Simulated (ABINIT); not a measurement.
# Mo: Eliashberg function

Mo, cubic, space group Im3̄m (No. 229); a = 3.161 Å. Computed with PBE in ABINIT: phonons by linear response on 6 × 6 × 6 wavevectors, at the computed lattice constants.

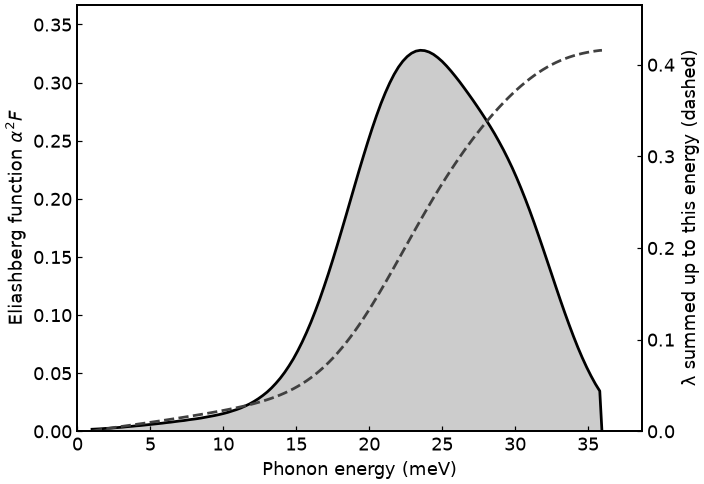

α²F counts the phonons at each energy, weighted by how strongly they scatter electrons at the Fermi level; λ is twice the integral of α²F(ω)/ω. The dashed line ends at λ = 0.40. Phonons under 22.7 meV supply half of it. The logarithmic mean of the phonon energies, weighted by the coupling, is 20.7 meV. With μ* = 0.1 for the Coulomb repulsion the Allen–Dynes formula turns these numbers into a superconducting transition near 1.0 K, an estimate that depends strongly on λ and μ*. The measured transition lies at 0.92 K.

Measured cost of this study's runs, whether or not they are used above (ABINIT, PBE, Mo, 1 atom, cutoff 36 Ha), all on 16 MPI ranks of Arm Neoverse V2, shared host:

| run | k-mesh | q-mesh | wall time |
| --- | --- | --- | --- |
| single point | 12×12×12 | – | 3.5 s |
| phonons by linear response | 12×12×12 | 6×6×6 | 18 min |
| electron-phonon coupling | 24×24×24 | 6×6×6 | 40 s |

Each time is that of one step. Some steps read the files of earlier runs, which need not all be listed here.
